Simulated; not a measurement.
# The hydrogen on a lattice site H_N in AlGaN2 (P3m1) at charge −1, part 2 of 2

Wanted: the geometry of H_N at charge −1 in AlGaN2 (P3m1), and the states that it brings. We take a cell of 72 host atoms with 1 N taken out and 1 H put in.

Plane-wave PAW DFT, PBEsol; relaxation and single points of a defect supercell at fixed charge in a uniform background.

So far: Starting point; Relaxing the atoms, PBEsol.

**3. Single point on the relaxed structure**

Level of this step: plane-wave PAW DFT, PBEsol; single point of a charged defect supercell on the structure relaxed with PBEsol.

Defect states can disperse in a cell of this size, so the energy is taken again at a 2×2×2 shifted mesh, on the relaxed structure. This run also reports how far each state near the gap is spread, and the spin density at the nuclei.

The sampling is now a 2×2×2 shifted mesh.

Contents of qm1_M1.point/input.yaml:

```yaml
crystal:
  checkpoint: "../qm1_M1.relax.run"
  host: checkpoint
total_charge: -1
basis:
  ecutwfc: 420
  xc_grid: 2
hamiltonian:
  xc: pbesol
kpoints:
  mp_grid: { grid: [2, 2, 2], shift: [0.5, 0.5, 0.5] }
magnetization:
  spin_polarized: true
  initial_magnetization: 1
  spin_locking: { lock_magnetization: hard }
scf:
  occupations: { method: fermi_dirac, width: 0.01 }
  max_iter: 60
output:
  forces: true
  eigenvalues: true
  charged_corrections:
    epsilon: [5.11, 5.11, 5.28]
    static_epsilon: [9.11, 9.11, 10.27]
    defect_position: [0.555556, 0.444444, 0.55628]
  eigenstates: { localisation: true }
  populations: true
  efg: {}
checkpoint:
  read: "../qm1_M1.relax.run"
  write: "../qm1_M1.point.run"
  compress: false
  write_wavefunctions: false
  write_every: 100000
```

Launch:

```bash
> dft run input.yaml --threads 4 --pin off --max-ram 7536MiB --backend cpu --events-out ev --progress --plain --runs-dir out
```

Numbers of over 12 decimals in the logs are rounded to 6 here.

The log of the run:

```text
[...]
crystal.checkpoint: the structure is that of <dir>, a `relax` run, at its step 18: its result, under pbesol at a charge of -1 e; 72 atoms read, 0 with a starting moment; crystal.structure_sha256 for this input is
[...]
Crystal: 72 atoms, lattice volume = 786.622 Å³
Basis set: ecut = 420 eV, 15335 PW (Γ), exchange–correlation on 128×128×144 points (8 copies of the dense FFT grid, shifted against one another)
Bands: 305, of which v1, the nominal top of the filled ones, is band 233 counted from 1 (232 counted from 0)
Symmetry: 1 space group operations
[...]
k-points: 4 of 8 (time reversal used)
[...]
Stability of the state it starts from, as read at its close in the collinear treatment: not read negative (Ritz values of 1 − χ₀K, real part plus size of imaginary part, from 1.1 to 1.5, by its mixing steps under no symmetry); [...]
Starting moments: Σ|m| = 1 μB on 72 of 72 sites; this step starts from the density that it was given
[...]
iter 1 solved again at ethr=7.34e-6 eV; its pass at ethr=3.10e-3 eV (dr2=3.41e-2 eV) is discarded
[...]
SCF iter   9: F=-90138.649467 eV  HF=-90138.649467 eV  |F-HF|=3.49e-9  |Δ(HF+E_count)|=   6.23e-9  Δρ=3.69e-7 (↑3.69e-7 ↓3.58e-7)  dr2=4.41e-9  dr2_m=1.43e-11  M=1.000 μB ∫|m|=1.067 μB  ethr=2.91e-12  ⟨swp⟩=3.0  Hψ=4490  notcnv=0
SCF 1 converged in 9 iterations: F = -90138.649467 eV  dr2 = 4.41e-9
[...]
SCF converged after 9 iterations
[...]
Magnetization: 1.0000 μB (233.0000 up, 232.0000 down)
Absolute magnetization: 1.0636 μB (∫|ρ↑−ρ↓|, with the PAW one-centre terms)
[...]
Per-site moments (μB) at R_I (Å): [(0.00234257, 0.767604), (0.000902534, 0.795739), (0.00226181, 0.785907), [... 69 left out ...]
Free energy (F): -90138.649467 eV
[...]
Internal energy: -90138.649467 eV  (E = F + TS)
E sigma→0 (E₀):  -90138.649467 eV
Fermi energy:    11.395414 (↑ 11.441557, ↓ 10.408425) eV
[...]
--- Forces (eV/Å), atoms counted from 1 ---
  atom   1  Al    -0.03991296    -0.01173311    -0.04699113
  atom   2  Ga     0.00085089     0.01288095     0.00267029
  [... 12 atoms left out ...]
  atom  15  N     -0.03965437     0.01225780    -0.03218658
  [... 17 atoms left out ...]
  atom  33  Al    -0.03684148     0.05425536    -0.07139880
  atom  34  Ga    -0.01008772    -0.01063477     0.03267020
  [... 1 atom left out ...]
  atom  36  N     -0.00989183    -0.04052789    -0.01376184
  [... 1 atom left out ...]
  atom  38  Ga     0.01324888    -0.01546529     0.07566982
  atom  39  H      0.05602818    -0.03186949    -0.05109546
  [... 7 atoms left out ...]
  atom  47  N     -0.04225159     0.02890572    -0.01143007
  [... 9 atoms left out ...]
  atom  57  Al     0.06477068     0.03927888    -0.03275596
  [... 7 atoms left out ...]
  atom  65  Al    -0.01463508    -0.01110048    -0.07119272
  [... 2 atoms left out ...]
  atom  68  N     -0.00412214     0.01031348    -0.00186738
  [... 4 atoms left out ...]
  max |Σ_I F_I| component: 8.63e-5 eV/Å
--- PAW observables at the nuclei: V_zz in 10²¹ V/m², potentials from the cell's mean, atoms counted from 1 ---
  [... 28 lines on atoms farther from the defect left out ...]
  atom  15  N  V_zz =    +1.447485   η = 0.4910   by run symmetry: allowed
            electrostatic potential = -516.974095 V   contact ρ = 1403.259616 e/Å³   contact ρ_s (e/Å³): all electrons -0.010173, valence -0.010838
  [... 34 lines on atoms farther from the defect left out ...]
  atom  33  Al V_zz =    +1.380501   η = 0.3247   by run symmetry: allowed
[...]
atom  34  Ga V_zz =    +1.606065   η = 0.7939   by run symmetry: allowed
[...]
atom  36  N  V_zz =    -1.439083   η = 0.1979   by run symmetry: allowed
[...]
atom  38  Ga V_zz =    -4.227991   η = 0.5989   by run symmetry: allowed
[...]
atom  39  H  V_zz =    +1.356968   η = 0.2798   by run symmetry: allowed
[...]
atom  47  N  V_zz =    +1.267743   η = 0.7834   by run symmetry: allowed
[...]
atom  57  Al V_zz =    +3.047030   η = 0.5674   by run symmetry: allowed
[...]
atom  65  Al V_zz =    +3.442743   η = 0.5547   by run symmetry: allowed
[...]
atom  68  N  V_zz =    -1.361226   η = 0.5169   by run symmetry: allowed
[...]
F Makov-Payne    = n/a  (the rows are of the electrons' constant alone; dft place-levels tells what screens the charge)
[...]
--- Band table (eV; the first three rows and the last of 8) ---
[...]
[... further k-points left out ...]
--- Löwdin populations: 72 sites ---
  site symbol       q [e]    m [muB]
     0     Al      1.9196     0.0081
     1     Ga     12.2828     0.0039
  [... 12 atoms left out ...]
    14      N      5.9189    -0.0019
  [... 17 atoms left out ...]
    32     Al      2.2163     0.2108
    33     Ga     12.2909     0.0086
  [... 1 atom left out ...]
    35      N      5.7893     0.0432
  [... 1 atom left out ...]
    37     Ga     12.6709     0.1511
    38      H      1.2350     0.0004
  [... 7 atoms left out ...]
    46      N      5.9164     0.0059
  [... 9 atoms left out ...]
    56     Al      2.1303     0.1475
  [... 7 atoms left out ...]
    64     Al      2.0974     0.0671
  [... 2 atoms left out ...]
    67      N      5.7808     0.0039
  [... 4 atoms left out ...]
  spilling = 0.003975 (of n_electrons = 465.000000)
```

Run time: 2.9 min. Hardware: 4 threads of Arm Neoverse V2, shared host; peak memory 4.8 GiB.

Under PBEsol at a 2×2×2 shifted mesh the largest force component on this structure is 0.08 eV/Å.

From eigenstates.tsv, first k-point; energies on the run's zero. The participation number counts the atoms that a state is spread over, of 72; bands count from 0.

```tsv
spin	band	energy (eV)	occupation	participation	largest share on	share
down	226	7.791	1.00	39.7	N35	0.05
down	227	7.855	1.00	34.3	N12	0.06
down	228	7.878	1.00	41.8	N52	0.05
down	229	7.994	1.00	44.8	N63	0.04
down	230	8.067	1.00	33.3	N72	0.06
down	231	9.123	1.00	12.0	H39	0.18
down	232	11.630	0.00	14.6	Al33	0.16
down	233	12.035	0.00	14.6	Al65	0.16
down	234	12.648	0.00	63.1	N40	0.03
down	235	12.807	0.00	48.1	Al33	0.06
down	236	13.043	0.00	65.0	Al13	0.03
up	227	7.837	1.00	34.8	N12	0.06
up	228	7.858	1.00	43.7	N44	0.04
up	229	7.965	1.00	46.2	N72	0.04
up	230	8.055	1.00	33.5	N40	0.06
up	231	8.975	1.00	12.4	H39	0.20
up	232	11.017	1.00	12.6	Al33	0.16
up	233	11.904	0.00	14.5	Al65	0.15
up	234	12.597	0.00	59.5	N40	0.04
up	235	12.729	0.00	46.4	Al33	0.06
up	236	13.010	0.00	65.9	Al13	0.03
up	237	13.181	0.00	59.4	Al29	0.03
```

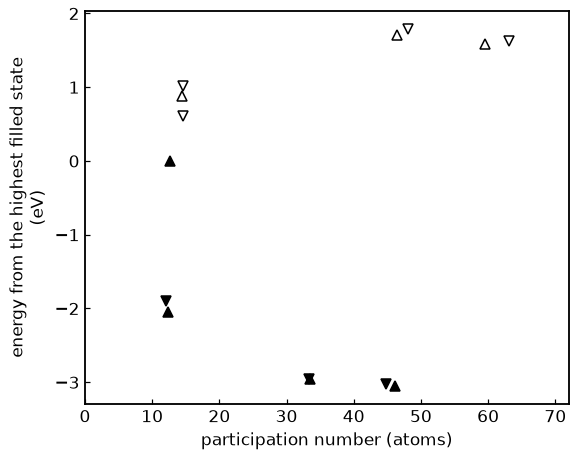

States next to the filling edge at the first k-point: energy against spread. Filled marks are occupied, open marks empty; triangles up and down are the spins.

Under PBEsol at the first k-point of a 2×2×2 shifted mesh, the highest filled state is spin up, spread over 13 of 72 atoms, and the lowest empty one, 0.61 eV above it, is spin down, spread over 15 of 72 atoms.

Valence electrons by atom (Löwdin), nearest atoms first, with the excess over far atoms of the same element, which can also hold differences between inequivalent host sites (the log counts sites from 0):

```tsv
atom	distance from the centre (Å)	electrons	excess
H39	1.70	1.235	-
Ga38	1.80	12.671	0.390
Al65	1.86	2.097	0.175
Al33	1.86	2.216	0.294
Al57	1.87	2.130	0.208
N68	3.05	5.781	-0.092
N36	3.09	5.789	-0.084
Ga34	3.09	12.291	0.010
```

The largest moments in the atoms' spheres: N72 0.05, Ga38 0.04, N36 0.03, Al33 0.03, N7 0.02, N60 0.02 μB.

Isotropic hyperfine couplings from the contact spin densities (Fermi contact term with core polarisation, no dipolar part), the largest:

```tsv
atom	isotope	distance from the centre (Å)	contact spin density (e/Å³)	A (MHz)
Ga38	69Ga	1.80	6.65	1060.2
Al33	27Al	1.86	1.53	264.8
Al57	27Al	1.87	0.758	130.9
Ga10	69Ga	4.45	0.439	69.9
Al65	27Al	1.86	0.379	65.4
Ga58	69Ga	4.42	0.385	61.4
N36	14N	3.09	0.678	32.5
N72	14N	3.28	0.668	32.0
Al1	27Al	4.84	0.132	22.7
Ga66	69Ga	4.39	0.130	20.7
```

From the caveats of place-levels on the PBEsol run of this state at a 2×2×2 shifted mesh, each cut to its opening words:

- charge −1 (1 μB): it parts from the run at its places by a charge that spreads by about 1.4 Å along one vector (1.4 Å or more is wide), by its potential at epsilon [5.11, 5.11, [...]
- charge −1 (1 μB): a band-filling correction moves a carrier to the host's band edge, which changes its energy by -0.134 eV
- charge −1 (1 μB): its displacements don't fall off away from the defect: farther atoms stand 0.017 Å off the host's places

**4. What came out**

| Quantity | Value |
| --- | --- |
| charge | −1 |
| total moment | 1.00 μB, locked in the input |
| energy gained in the first finished relaxation of this state as set up | 3.49 eV, from the randomly displaced start |
| largest displacement from the ideal sites | 1.70 Å |
| neighbours of H39 | Al 1.64, Al 1.66, Al 2.14, N 2.29, N 2.30, N 2.34, N 2.35 Å |
| move of H39 off its site | 1.70 Å |
| highest filled state at the first k-point | spin up, spread over 13 of 72 atoms |
| lowest empty state at the first k-point | 0.61 eV above it, spin down, spread over 15 of 72 atoms |

**Reading.** At charge −1 the cell relaxes by 3.49 eV from its start (a figure that depends in part on that start) in its first finished relaxation; after the last one (PBEsol) atoms stand up to 1.70 Å from the ideal sites; at the first k-point the highest filled state is spread over 13 of 72 atoms and the lowest empty one lies 0.61 eV above it. place-levels (PBEsol) holds charge −1 at 1 μB, and puts (0/−1) at 3.18 eV (with band filling) above the valence top, with a gap of 2.82 eV. The energy fell by 3.486 eV from the randomly displaced start; against the sites as typed, H39 ends farthest off, by 1.70 Å, once the mean shift is taken out. H39 ends 1.70 Å from where it was put, so the defect's name tells the start alone. Against a neutral run at the same places, place-levels reads the difference in charge as narrow (1.42 Å where it is widest against the cell, wide from 1.42 Å); the carrier so read can be that of either run. Under PBEsol at a 2×2×2 shifted mesh, the place-levels run that reads this state adds a band-filling term of -0.13 eV, which it does where it finds carriers beyond a band edge of the host. Keep in mind: PBEsol makes the gap too small and tends to spread out bound carriers.

[Logs are printed without paths, hosts, clocks, repeated set-up lines and the standing remarks that a program may print on its own settings, such as how far it seeks lower states.]

[Hosts, paths, dates, database ids (printed as entryN), source tags and the programs' standing remarks are cut or masked in the printed files.]

[A defect's name tells the site on which it was built; relaxed atoms can leave that site.]

[For some hosts the program warned that the k-mesh of the response run may be too coarse for force constants and the static dielectric constant; such warnings are not shown here.]
